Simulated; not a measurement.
# Relaxation around a Cd vacancy in KCdF₃

A Cd vacancy in KCdF₃, a crystal with space group Pnma: neutral, in a supercell of 39 atoms. The atoms were relaxed with PBEsol.

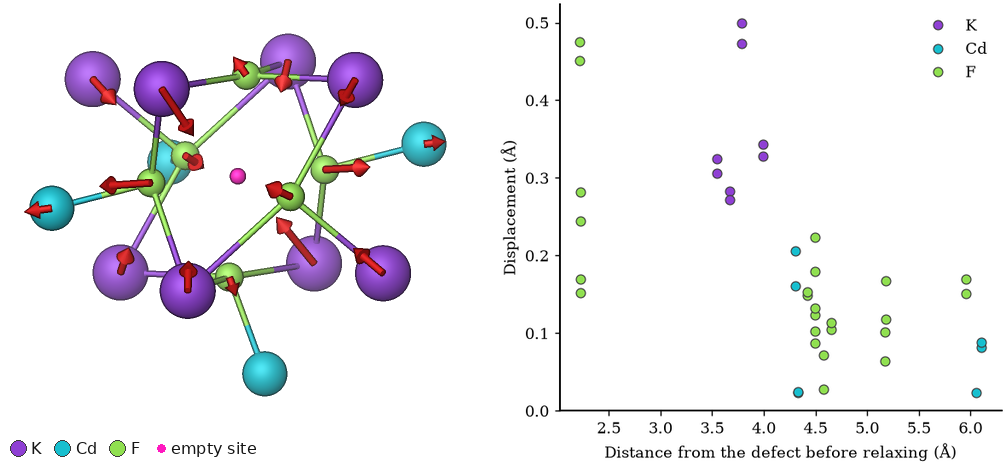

Left: the surroundings of the defect before relaxing, with arrows 3 times as long as the displacements. Right: how far each atom moves.

The nearest neighbours of the empty site are six F. Their distance from it grows from 2.22 to 2.35 Å on average. They don't all do so alike: afterwards they lie between 2.30 and 2.42 Å away. Most of their motion is sideways. The largest displacement is 0.50 Å; beyond 4.3 Å, half the shortest distance between a defect and its periodic image, no atom moves by more than 0.23 Å.

Measured cost: 43 s on 4 threads of Arm Neoverse V2, shared host (relaxation of atoms, PBEsol, K8Cd7F24, 39 atoms, k-mesh 1×1×1, cutoff 420 eV).
